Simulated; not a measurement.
# Sb on the Li site in Li₅SbO₅: how the atoms around it move

Sb on the Li site in Li₅SbO₅, a crystal with space group C2/m: neutral, in a supercell of 88 atoms. The atoms were relaxed with PBEsol.

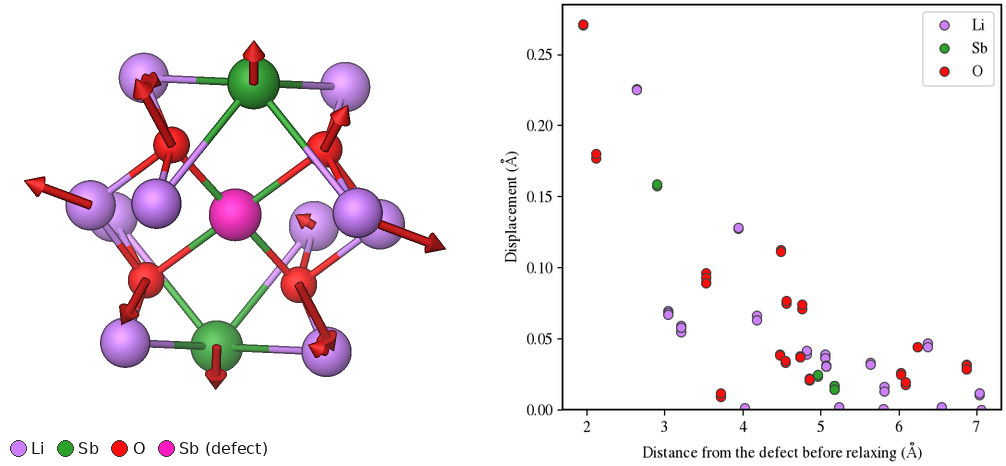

Left: the surroundings of the defect before relaxing, with arrows 6 times as long as the displacements. Right: how far each other atom moves.

The nearest neighbours of the Sb atom are four O. Their distance from it grows from 2.04 to 2.25 Å on average. The largest displacement of another atom is 0.27 Å; beyond 4.0 Å, half the shortest distance between a defect and its periodic image, no atom moves by more than 0.12 Å.

The run (relaxation of atoms, PBEsol, Li39Sb9O40, 88 atoms, k-mesh 1×1×1, cutoff 420 eV) took 2.7 min on 4 threads of Arm Neoverse N1, shared host.
